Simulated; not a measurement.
Single-point calculation, with input and output: B$_{5}$N$_{4}$ (charge +1)

System: B$_{5}$N$_{4}$, charge +1.
Method: RKS PBE0-D4/def2-SVP.

The geometry comes from this level: r2SCAN-D4/def2-SVP.

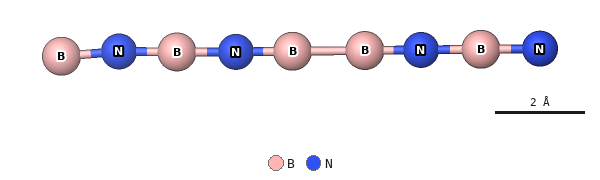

**Figure 1.** The structure as given in the input (ball-and-stick view, seen at a tilt).

**Input**
```yaml
crystal:
  periodic: [false, false, false]
  atoms:
    - {symbol: B, position_ang: [0.040386, -0.145203, 0.012904]}
    - {symbol: B, position_ang: [0.734819, -2.652854, 0.210190]}
    - {symbol: B, position_ang: [1.399533, -5.172436, 0.333329]}
    - {symbol: B, position_ang: [-1.085054, 3.947587, -0.293717]}
    - {symbol: B, position_ang: [-0.392004, 1.425296, -0.105298]}
    - {symbol: N, position_ang: [-1.437250, 5.230463, -0.390003]}
    - {symbol: N, position_ang: [-0.727980, 2.645998, -0.196845]}
    - {symbol: N, position_ang: [1.090265, -3.906009, 0.326995]}
    - {symbol: N, position_ang: [0.377296, -1.372852, 0.102436]}
basis:
  gaussian: {orbitals: def2-SVP, initial_orbitals: start.molden}
total_charge: 1
hamiltonian: {xc: pbe0, dispersion: d4}
scf: {omitted_lower_state_checks: [starts]}
output: {orbitals: {seedname: orbitals}}
```

Machine: 4 threads of Intel Xeon, 31 GiB of memory available, shared host.

Command:
```bash
dft run in.yaml --threads 4 --pin off --events-out ev --progress --plain --max-ram 4787MiB
```

**The program's output**
```
Functional definition: PBE0
  name "PBE0"
  cite "Adamo & Barone, J. Chem. Phys. 110, 6158 (1999) doi:10.1063/1.478522"
  cite "Perdew, Burke & Ernzerhof, Phys. Rev. Lett. 77, 3865 (1996) doi:10.1103/PhysRevLett.77.3865"
  parent pbe
  parameter a = 0.25
  parameter kappa = 0.804
  parameter beta = 0.06672455060314922
  exchange = (1 - a)*pbe_x(kappa = kappa, mu = beta*pi^2/3) + a*exact_x
  correlation = pbe_c(beta = beta)
these checks for a lower state are left out or cut short: starts
1458 factors; their error is unknown
mean field evaluation 1: about -9311.2357 eV, gradient 6.4e0 eV
mean field evaluation 2: about -9311.3337 eV, gradient 7.6e-2 eV
mean field evaluation 4: about -9311.3393 eV, gradient 1.1e-4 eV
mean field evaluation 8: about -9311.3393 eV, gradient 1.1e-5 eV
mean field evaluation 16: about -9311.3393 eV, gradient 2.5e-5 eV
mean field -9311.33930167 eV, -342.1854078840 hartree, gradient 1.2e-6 eV, S^2 0.000000; 0 other end points of the search recorded, 0 dependent functions left out
reference -9311.33933923 eV, -342.1854092643 hartree; 26, 26 occupied and 100, 100 virtual orbitals, 1458 factors
Total energy: -9311.53219564 eV, -342.1924966064 hartree
Checks for a lower state left out: starts
```

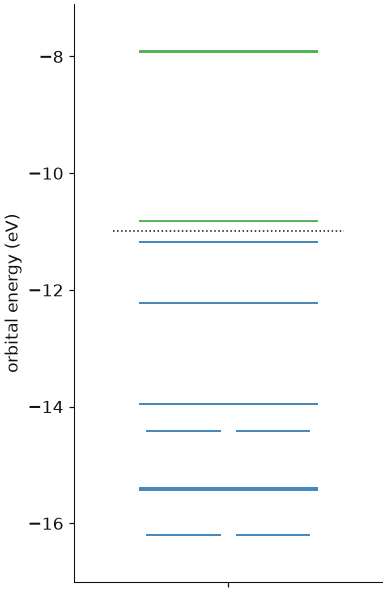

**Figure 2.** Orbital energies near the frontier; the dotted line parts filled from empty levels, and levels within 0.02 eV of each other stand side by side. Highest filled −11.18 eV, lowest empty −10.82 eV, 0.36 eV apart.

**Results in brief**

| quantity | value |
| --- | --- |
| outcome | converged |
| total energy | −9311.5322 eV |
| mean-field energy | −9311.3393 eV |
| dispersion energy | −0.1929 eV |
| SCF solution under orbital rotations | stable |
| HOMO | −11.18 eV |
| LUMO | −10.82 eV |
| wall time | 1.5 s (CPU time 5.5 s) |
| peak memory | 0.42 GiB |
